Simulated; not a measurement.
## Ti15O32: geometry relaxation (part 1 of 4)

The run: geometry relaxation of Ti15O32 (defect cell, 47 atoms in the cell). Method and program: DFT PBE, scalar-relativistic, plane waves, PAW, spin-polarised.

The structure derives from an entry of the Crystallography Open Database.

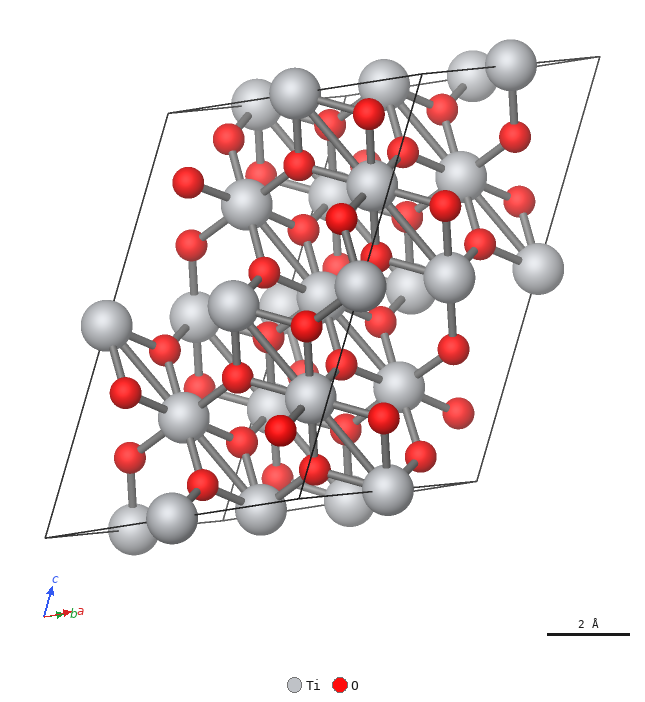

Fig. 1: The input geometry (ball-and-stick view of the cell of the calculation, seen at an oblique angle). An atom can appear more than once, as a periodic image.

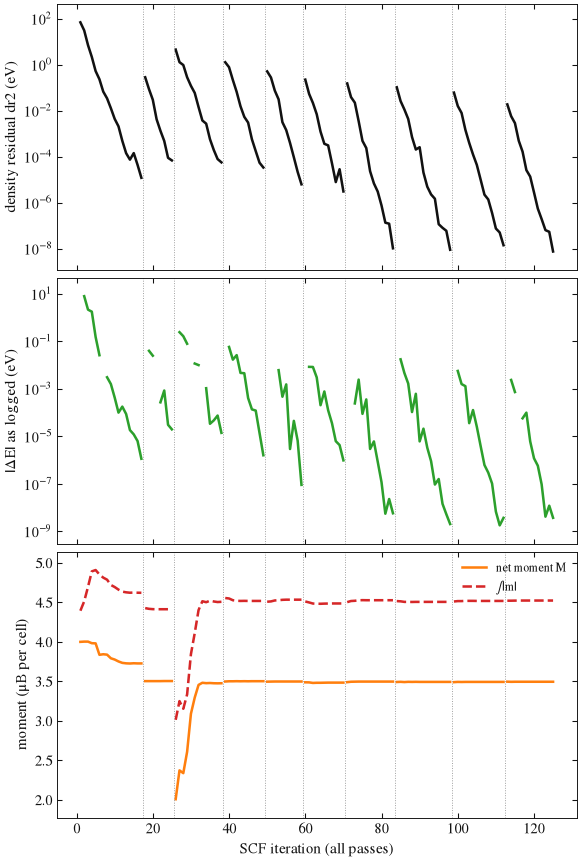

Fig. 2: Convergence of the self-consistent field: density residual dr2, size of the energy change and magnetic moment against the SCF iteration. The dotted lines part the SCF passes of the relaxation: geometry steps, rejected trials and re-solves on a re-selected basis. The 10 passes take 8 to 17 iterations each, 125 in all. The net moment goes from 4.0 to 3.5 μB per cell, with excursions between 2.0 and 4.0 on the way.

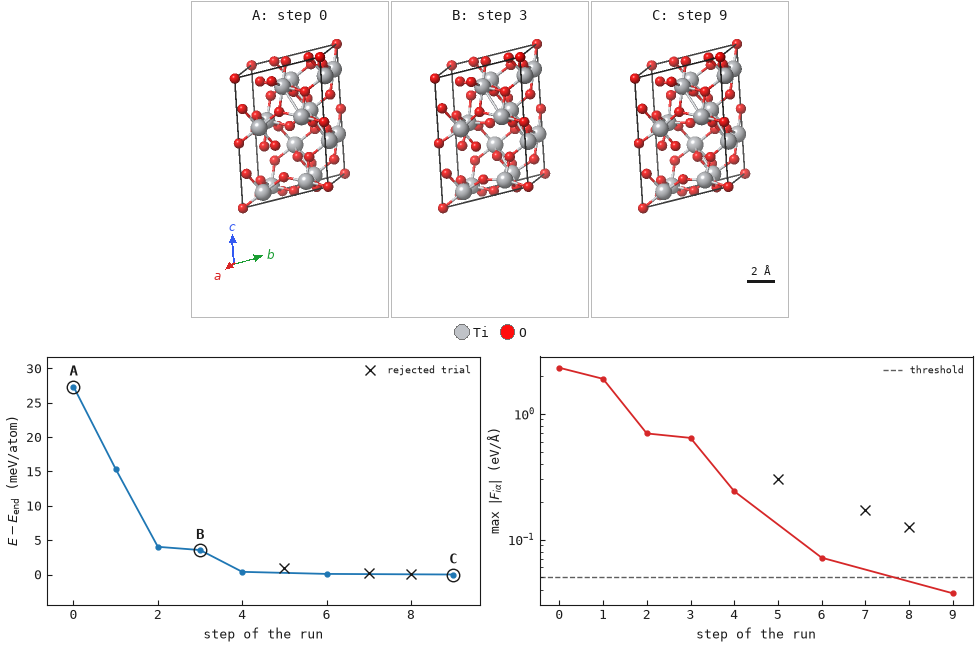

Fig. 3: Frames of the relaxation (ball-and-stick view of the cell of the calculation (origin shifted), seen slightly off an axis) above the curves, on which the letters mark them (the first geometry is step 0 here and step 1 in the log).

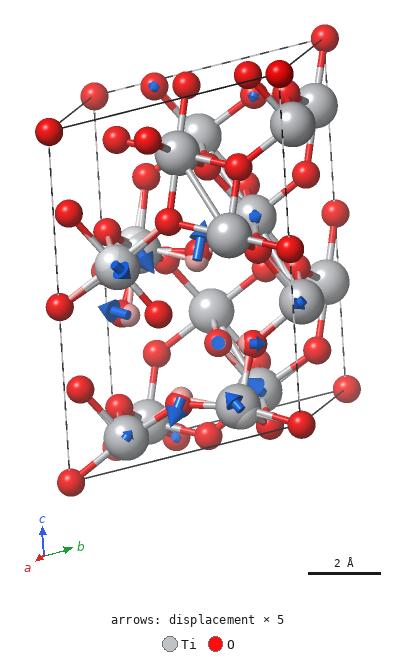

Fig. 4: Start (faint) and end (solid) with the displacements as blue arrows, magnified 5 times (ball-and-stick view of the cell of the calculation (origin shifted), seen slightly off an axis). O44 moves most: 0.24 Å. Largest moves by element: O 0.24 Å, Ti 0.20 Å. The cell doesn't change. Among the contacts that change: Ti3–Ti4 2.909 → 3.118 Å, Ti4–O43 1.918 → 2.104 Å, Ti4–O28 1.991 → 1.814 Å, Ti12–O36 1.947 → 2.116 Å. Among the angles that change: Ti4–O44–Ti13 130.1° → 147.7°, Ti4–O28–Ti8 127.4° → 142.8°, Ti1–O24–Ti9 133.8° → 146.4°. Over 9 geometry steps the energy falls by 27.4 meV per atom. Largest force component: 2.3 eV/Å at the start, 0.037 eV/Å at the end. The line search rejected the trial steps at points 5, 7, 8 (counted from 0) and went back. (Atoms are counted from 1 in the order of the input.)

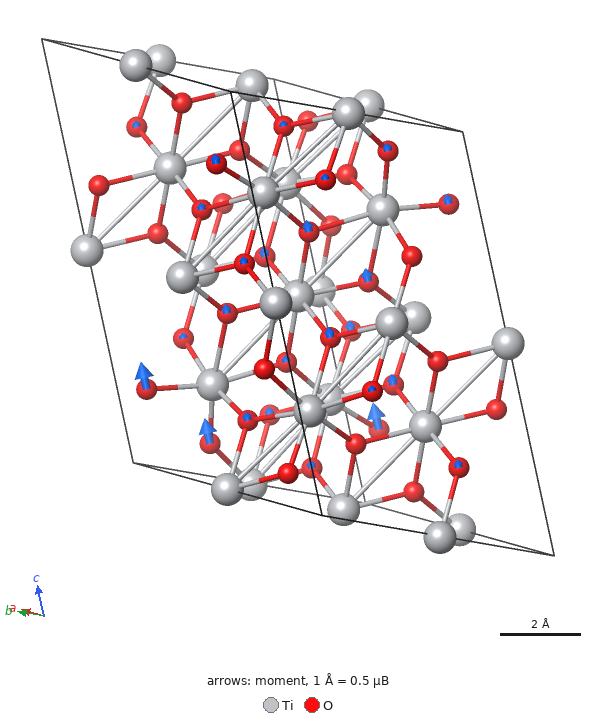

Fig. 5: Magnetic moments of the sites as blue arrows (ball-and-stick view of the cell of the calculation, seen at an oblique angle); small moments hardly show. The run is collinear, so the axis drawn is arbitrary. Site moments: O44 (0.36 μB); O28 (0.33 μB); O25 (0.18 μB); O41 (0.16 μB); O19, O22, O34 (0.14 μB); O24, O36 (0.13 μB); O43 (0.12 μB), among others. They are counted near the atoms and needn't add up to the moment of the cell. Atoms are counted from 1 in the order of the input.

The input and output of the run follow.

Input file
```yaml
crystal:
  lattice:
    - [-4.5922, -4.5922, 2.9574]
    - [-4.5922, 4.5922, 2.9574]
    - [-9.1844, 0.0, -5.9148]
  atoms:
    - { symbol: Ti, position: [0.2511071785, 0.2553613284, 0.7513009759] }
    - { symbol: Ti, position: [0.5, 0.5, 0.0] }
    - { symbol: Ti, position: [0.5, 0.5, 0.5] }
    - { symbol: Ti, position: [0.750379678, 0.7432402818, 0.2550758622] }
    - { symbol: Ti, position: [0.75, 0.75, 0.75] }
    - { symbol: Ti, position: [0.0, 0.0, 0.5] }
    - { symbol: Ti, position: [0.25, 0.25, 0.25] }
    - { symbol: Ti, position: [0.0, 0.5, 0.0] }
    - { symbol: Ti, position: [0.25, 0.75, 0.75] }
    - { symbol: Ti, position: [0.5, 0.0, 0.5] }
    - { symbol: Ti, position: [0.5, 0.0, 0.0] }
    - { symbol: Ti, position: [0.75, 0.25, 0.75] }
    - { symbol: Ti, position: [0.75, 0.25, 0.25] }
    - { symbol: Ti, position: [0.0, 0.5, 0.5] }
    - { symbol: Ti, position: [0.25, 0.75, 0.25] }
    - { symbol: O, position: [0.7730308727, 0.0781063389, 0.9232220809], spin: 0.5 }
    - { symbol: O, position: [0.02128, 0.32624, 0.67376] }
    - { symbol: O, position: [0.27128, 0.57624, 0.92376] }
    - { symbol: O, position: [0.27128, 0.57624, 0.42376] }
    - { symbol: O, position: [0.52128, 0.82624, 0.17376] }
    - { symbol: O, position: [0.52128, 0.82624, 0.67376] }
    - { symbol: O, position: [0.77128, 0.07624, 0.42376] }
    - { symbol: O, position: [0.02128, 0.32624, 0.17376] }
    - { symbol: O, position: [0.1755351091, 0.986137555, 0.8208495826], spin: 0.5 }
    - { symbol: O, position: [0.42376, 0.22872, 0.57624] }
    - { symbol: O, position: [0.67376, 0.47872, 0.82624] }
    - { symbol: O, position: [0.67376, 0.47872, 0.32624] }
    - { symbol: O, position: [0.9300237618, 0.7323196896, 0.0755525755], spin: 0.5 }
    - { symbol: O, position: [0.92376, 0.72872, 0.57624] }
    - { symbol: O, position: [0.17376, 0.97872, 0.32624] }
    - { symbol: O, position: [0.42376, 0.22872, 0.07624] }
    - { symbol: O, position: [0.97872, 0.67376, 0.82624] }
    - { symbol: O, position: [0.22872, 0.92376, 0.57624] }
    - { symbol: O, position: [0.47872, 0.17376, 0.32624] }
    - { symbol: O, position: [0.47872, 0.17376, 0.82624] }
    - { symbol: O, position: [0.72872, 0.42376, 0.57624] }
    - { symbol: O, position: [0.72872, 0.42376, 0.07624] }
    - { symbol: O, position: [0.97872, 0.67376, 0.32624] }
    - { symbol: O, position: [0.2323379869, 0.9198969641, 0.0811407938], spin: 0.5 }
    - { symbol: O, position: [0.084574566, 0.2753595176, 0.9198653854], spin: 0.5 }
    - { symbol: O, position: [0.32624, 0.52128, 0.67376] }
    - { symbol: O, position: [0.57624, 0.77128, 0.92376] }
    - { symbol: O, position: [0.57624, 0.77128, 0.42376] }
    - { symbol: O, position: [0.8290323887, 0.019851813, 0.1750999224], spin: 0.5 }
    - { symbol: O, position: [0.82624, 0.02128, 0.67376] }
    - { symbol: O, position: [0.07624, 0.27128, 0.42376] }
    - { symbol: O, position: [0.32624, 0.52128, 0.17376] }
magnetization:
  spin_polarized: true
basis:
  ecutwfc: 420
  fft_grid_basis: typed
kpoints:
  mp_grid: { grid: [2, 2, 1] }
hamiltonian:
  xc: pbe
  pseudopotentials: { kind: paw }
scf:
  occupations: { method: gaussian, width: 0.05 }
output:
  forces: true
  stress: false
  eigenvalues: false
  bader: false
  write_density: false
  volumetric_format: npy
  populations: true
relax:
  adjacent_minimum: "off"
  max_steps: 30
  f_tol: 0.05
```

Launched with:
```bash
dft run input.yaml --threads 4 --pin off --max-ram 10240MiB --backend cpu --events-out ev --progress --plain --runs-dir out
```

The program's output
```
settings of this run that can trade accuracy for cost: output.eigenvalues: false. Do not mix this run's numbers with those of runs without the same settings; the input reference describes each key
Engine: dft, x86_64-unknown-linux-gnu
Pseudopotentials: kind: paw
Pseudopotential: Ti, paw, valence charge 12, recommended cutoff 420 eV (normal), Ti.paw
Pseudopotential: O, paw, valence charge 6, recommended cutoff 420 eV (normal), O.paw
Functional definition: PBE
  parameter kappa = 0.804
  parameter beta = 0.06672455060314922
  exchange = pbe_x(kappa = kappa, mu = beta*pi^2/3)
  correlation = pbe_c(beta = beta)
Crystal: 47 atoms, lattice volume = 498.932 Å³
Basis set: ecut = 420 eV, 9765 PW (Γ), exchange–correlation on 96×96×150 points (8 copies of the dense FFT grid, shifted against one another)
Bands: 235, of which v1, the nominal top of the filled ones, is band 186 counted from 1 (185 counted from 0)
Symmetry: 1 space group operations
Space group: P1 (ITA 1), of the structure as read, at distance tolerance 7.9e-5 Å
Magnetic group: BNS 1.1 (UNI 1), of the structure as read, at distance tolerance 7.9e-5 Å
k-points: 4
Non-local potential: Ti, projectors of the file, l = 0: 3, l = 1: 2, l = 2: 3, l = 3: 1
Non-local potential: O, projectors of the file, l = 0: 2, l = 1: 2, l = 2: 1
PAW form: soft (Blöchl's): semilocal exchange-correlation on the pseudo side does not see the compensation charge
PAW one-centre angular grid: Ti, 590 points (default); XC on 64 Gauss nodes
PAW one-centre angular grid: O, 110 points (default); XC on 64 Gauss nodes
Initial density: superposition of atomic densities (chi_scale 0.1, normalization cell, long waves kept (reshape's long-wave potential 0.53 eV rms))
Starting moments: Σ|m| = 3 μB on 6 of 47 sites
Initial wavefunctions: pseudopotential atomic-orbital guess
Functional: x = pbe(κ = 0.804, μ = 0.2195149727645171), c = pbe(β = 0.06672455060314922)
SCF iter   1: F=—  HF=-55710.992633 eV  |F-HF|=—  |Δ(HF+E_count)|=         —  Δρ=5.02e-2 (↑4.07e-2 ↓5.02e-2)  dr2=6.86e1  dr2_m=5.54e-1  M=3.997 μB ∫|m|=4.391 μB  β_m=0.30  ethr=3.10e-3  ⟨swp⟩=4.6  Hψ=6998  notcnv=0  defer=44
Mixer restart at iter 1: flushing history
preconditioner: auto → Kerker (q_TF=auto, 2.598 Å⁻¹)  [metal: Δε(μ)=0.008 eV  Ē_g=9.474 eV  σ=0.050 eV  W_gap=0.09  n_scr=140 (ndim 8)  ℏωp=26.4 eV  f_vac=0.001  D(μ)=14.26/eV (n_scr^D=96)]
spin=Collinear: Kerker preconditioning applied to the charge; magnetization (m = ρ↑ − ρ↓) channel mixes plain (no charge-response kernel on spin).
SCF iter   2: F=—  HF=-55703.086005 eV  |F-HF|=—  |Δ(HF+E_count)|=    7.91e0  Δρ=3.00e-2 (↑2.32e-2 ↓3.00e-2)  dr2=3.05e1  dr2_m=3.85e-1  M=4.000 μB ∫|m|=4.510 μB  β_m=0.47  ethr=3.10e-3  ⟨swp⟩=2.0  Hψ=3025  notcnv=0  defer=324
SCF iter   3: F=—  HF=-55700.936477 eV  |F-HF|=—  |Δ(HF+E_count)|=    2.15e0  Δρ=1.38e-2 (↑1.38e-2 ↓1.27e-2)  dr2=7.00e0  dr2_m=6.40e-2  M=4.000 μB ∫|m|=4.693 μB  β_m=0.62  ethr=3.10e-3  ⟨swp⟩=2.6  Hψ=2940  notcnv=0  defer=324
SCF iter   4: F=—  HF=-55702.699515 eV  |F-HF|=—  |Δ(HF+E_count)|=    1.76e0  Δρ=1.05e-2 (↑8.01e-3 ↓1.05e-2)  dr2=2.14e0  dr2_m=4.60e-2  M=3.980 μB ∫|m|=4.889 μB  β_m=0.60  ethr=1.88e-3  ⟨swp⟩=2.0  Hψ=3051  notcnv=0  defer=323
SCF iter   5: F=—  HF=-55702.548544 eV  |F-HF|=—  |Δ(HF+E_count)|=   1.51e-1  Δρ=4.52e-3 (↑3.90e-3 ↓4.52e-3)  dr2=5.20e-1  dr2_m=2.64e-2  M=3.978 μB ∫|m|=4.906 μB  β_m=0.76  ethr=5.75e-4  ⟨swp⟩=2.0  Hψ=2698  notcnv=0  defer=323
SCF iter   6: F=—  HF=-55702.574312 eV  |F-HF|=—  |Δ(HF+E_count)|=   2.58e-2  Δρ=3.17e-3 (↑2.99e-3 ↓3.17e-3)  dr2=2.29e-1  dr2_m=1.23e-2  M=3.833 μB ∫|m|=4.850 μB  β_m=0.74  ethr=1.40e-4  ⟨swp⟩=2.1  Hψ=2753  notcnv=0  defer=323
SCF iter   7: F=—  HF=-55702.578957 eV  |F-HF|=—  |Δ(HF+E_count)|=         —  Δρ=1.52e-3 (↑1.15e-3 ↓1.52e-3)  dr2=6.65e-2  dr2_m=2.96e-3  M=3.840 μB ∫|m|=4.810 μB  β_m=0.74  ethr=6.16e-5  ⟨swp⟩=2.0  Hψ=2696  notcnv=0  defer=323
SCF iter   8: F=—  HF=-55702.582001 eV  |F-HF|=—  |Δ(HF+E_count)|=   3.04e-3  Δρ=8.81e-4 (↑6.75e-4 ↓8.81e-4)  dr2=3.39e-2  dr2_m=7.84e-4  M=3.835 μB ∫|m|=4.784 μB  β_m=0.87  ethr=1.79e-5  ⟨swp⟩=1.4  Hψ=1963  notcnv=0  defer=323
SCF iter   9: F=—  HF=-55702.583575 eV  |F-HF|=—  |Δ(HF+E_count)|=   1.57e-3  Δρ=9.59e-4 (↑6.89e-4 ↓9.59e-4)  dr2=1.26e-2  dr2_m=1.05e-3  M=3.789 μB ∫|m|=4.717 μB  β_m=0.80  ethr=9.11e-6  ⟨swp⟩=2.0  Hψ=2693  notcnv=0  defer=323
SCF iter  10: F=—  HF=-55702.583152 eV  |F-HF|=—  |Δ(HF+E_count)|=   4.24e-4  Δρ=6.22e-4 (↑4.24e-4 ↓6.22e-4)  dr2=4.34e-3  dr2_m=7.24e-4  M=3.773 μB ∫|m|=4.691 μB  β_m=0.90  ethr=3.40e-6  ⟨swp⟩=2.1  Hψ=3018  notcnv=0  defer=324
SCF iter  11: F=—  HF=-55702.583250 eV  |F-HF|=—  |Δ(HF+E_count)|=   9.83e-5  Δρ=2.95e-4 (↑2.74e-4 ↓2.95e-4)  dr2=2.05e-3  dr2_m=4.09e-5  M=3.749 μB ∫|m|=4.658 μB  β_m=0.83  ethr=1.17e-6  ⟨swp⟩=2.0  Hψ=2854  notcnv=0  defer=323
SCF iter  12: F=—  HF=-55702.583074 eV  |F-HF|=—  |Δ(HF+E_count)|=   1.76e-4  Δρ=2.11e-4 (↑1.44e-4 ↓2.11e-4)  dr2=4.82e-4  dr2_m=5.25e-5  M=3.731 μB ∫|m|=4.633 μB  β_m=0.79  ethr=5.52e-7  ⟨swp⟩=2.0  Hψ=2849  notcnv=0  defer=323
SCF iter  13: F=—  HF=-55702.583160 eV  |F-HF|=—  |Δ(HF+E_count)|=   8.60e-5  Δρ=1.28e-4 (↑7.39e-5 ↓1.28e-4)  dr2=1.40e-4  dr2_m=2.49e-5  M=3.725 μB ∫|m|=4.624 μB  β_m=0.83  ethr=1.30e-7  ⟨swp⟩=2.0  Hψ=2951  notcnv=0  defer=324
SCF iter  14: F=—  HF=-55702.583178 eV  |F-HF|=—  |Δ(HF+E_count)|=   1.81e-5  Δρ=6.93e-5 (↑6.05e-5 ↓6.93e-5)  dr2=7.33e-5  dr2_m=6.42e-6  M=3.723 μB ∫|m|=4.619 μB  β_m=0.88  ethr=3.77e-8  ⟨swp⟩=2.0  Hψ=2826  notcnv=0  defer=324
SCF iter  15: F=—  HF=-55702.583190 eV  |F-HF|=—  |Δ(HF+E_count)|=   1.19e-5  Δρ=1.25e-4 (↑4.59e-5 ↓1.25e-4)  dr2=1.41e-4  dr2_m=1.45e-5  M=3.726 μB ∫|m|=4.621 μB  β_m=0.79  ethr=1.97e-8  ⟨swp⟩=2.0  Hψ=2989  notcnv=0  defer=324
SCF iter  16: F=—  HF=-55702.583183 eV  |F-HF|=—  |Δ(HF+E_count)|=   6.24e-6  Δρ=7.18e-5 (↑1.91e-5 ↓7.18e-5)  dr2=4.35e-5  dr2_m=5.48e-6  M=3.724 μB ∫|m|=4.619 μB  β_m=0.77  ethr=1.68e-8  ⟨swp⟩=1.9  Hψ=4786  notcnv=0
SCF iter  17: F=-55702.583173 eV  HF=-55702.583182 eV  |F-HF|=9.50e-6  |Δ(HF+E_count)|=   1.12e-6  Δρ=3.55e-5 (↑1.15e-5 ↓3.55e-5)  dr2=1.19e-5  dr2_m=1.19e-6  M=3.724 μB ∫|m|=4.618 μB  ethr=1.17e-8  ⟨swp⟩=3.0  Hψ=3873  notcnv=0
SCF 1 converged in 17 iterations: F = -55702.583173 eV  dr2 = 1.19e-5
  greatest PAW one-centre occupation: 0.999 electrons in one spin orbital (limit 2), on the Ti atom at site 0 (counted from 0), in its partial waves of l = 0
relax step   1: F+E_penalty+E_count = -55702.58317266 eV  Δ(F+E_penalty+E_count) = +0.000e0 eV  max|allowed force component| = 2.320e0 eV/Å  Δτ_max = 0.0000 Å  (17 SCF iters, dr2 threshold 6.25e-5 eV, accepted)
Initial density: handed on by an earlier stage of this run
Starting moments: Σ|m| = 3 μB on 6 of 47 sites; this step starts from the density that it was given
Initial wavefunctions: those handed on with the density
iter 1 solved again at ethr=7.53e-5 eV; its pass at ethr=3.10e-3 eV (dr2=2.80e-1 eV) is discarded
```

The run behind this (47 atoms in its input) needed 84 s on 4 threads of AMD EPYC 9R45 (Zen 5), with a peak memory of 2.7 GiB. The host was shared, and the program was a development build.
